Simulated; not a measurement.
## Pd2S (charge +1): single-point calculation

System: Pd2S, charge +1, multiplicity 4.
Method: UKS r2SCAN0-D4/def2-TZVP.

The geometry comes from this level: PBE0-D4/def2-TZVP.

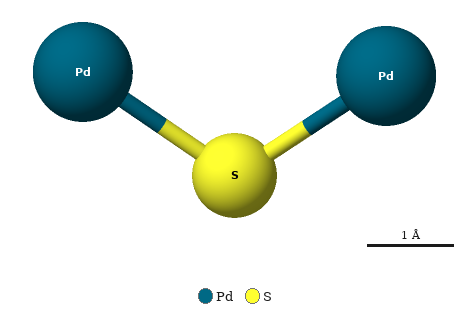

Figure 1. The input geometry (ball-and-stick view, seen at a tilt). Sticks mark near contacts. Bond lengths as drawn: Pd–S 2.16 Å.

The input
```yaml
crystal:
  periodic: [false, false, false]
  atoms:
    - {symbol: Pd, position_ang: [-1.507693, 0.010784, 1.008820]}
    - {symbol: Pd, position_ang: [1.358493, -0.817232, -0.881803]}
    - {symbol: S, position_ang: [0.149198, 0.806438, -0.127006]}
basis:
  gaussian: {orbitals: def2-TZVP, initial_orbitals: start.molden}
total_charge: 1
magnetization: {spin_polarized: true, initial_magnetization: 3}
hamiltonian: {xc: {name: r2SCAN0}, dispersion: d4}
scf: {omitted_lower_state_checks: [starts]}
output: {orbitals: {seedname: orbitals}}
```

Run on 4 threads of Arm Neoverse V1, 95 GiB of memory available, shared host.

Command:
```bash
dft run in.yaml --threads 4 --pin off --events-out ev --progress --plain --max-ram 3916MiB
```

What the program printed
```
Functional definition: r2SCAN0
  name "r2SCAN0"
  cite "Bursch, Neugebauer, Ehlert & Grimme, J. Chem. Phys. 156, 134105 (2022) doi:10.1063/5.0086040"
  cite "Furness, Kaplan, Ning, Perdew & Sun, J. Phys. Chem. Lett. 11, 8208 (2020) doi:10.1021/acs.jpclett.0c02405"
  cite "Furness, Kaplan, Ning, Perdew & Sun, J. Phys. Chem. Lett. 11, 9248 (2020) doi:10.1021/acs.jpclett.0c03077"
  parent r2scan
  parameter a = 0.25
  parameter k0 = 0.174
  parameter k1 = 0.065
  parameter a1 = 4.9479
  exchange = (1 - a)*r2scan_x(k0 = k0, k1 = k1, a1 = a1) + a*exact_x
  correlation = r2scan_c
these checks for a lower state are left out or cut short: starts
1081 factors; their error is unknown
mean field evaluation 1: about -17788.3478 eV, gradient 4.0e0 eV
mean field evaluation 2: about -17788.3883 eV, gradient 1.1e-1 eV
mean field evaluation 4: about -17788.5248 eV, gradient 4.8e-3 eV
mean field evaluation 8: about -17788.5248 eV, gradient 5.3e-5 eV
mean field -17788.52476686 eV, -653.7162276871 hartree, gradient 2.8e-5 eV, S^2 3.759637; 0 other end points of the search recorded, 0 dependent functions left out
reference -17788.52478083 eV, -653.7162282002 hartree; 27, 24 occupied and 90, 93 virtual orbitals, 1081 factors
Total energy: -17788.55929771 eV, -653.7174966722 hartree
Checks for a lower state left out: starts
```

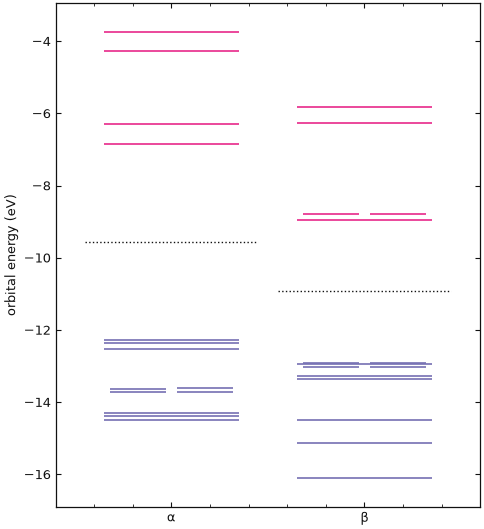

Figure 2. Orbital energies near the frontier for α and β spins; the dotted line parts filled from empty levels, and levels within 0.02 eV of each other stand side by side. α: highest filled −12.29 eV, lowest empty −6.85 eV, 5.44 eV apart; β: highest filled −12.92 eV, lowest empty −8.94 eV, 3.98 eV apart.

Key numbers

- outcome: converged
- total energy: −17788.5593 eV
- mean-field energy: −17788.5248 eV
- dispersion energy: −0.0345 eV
- ⟨S²⟩: 3.760
- SCF solution under orbital rotations: stable
- HOMO (either spin): −12.29 eV
- LUMO (either spin): −8.94 eV
- wall time: 14 s (CPU time 53 s)
- peak memory: 0.54 GiB
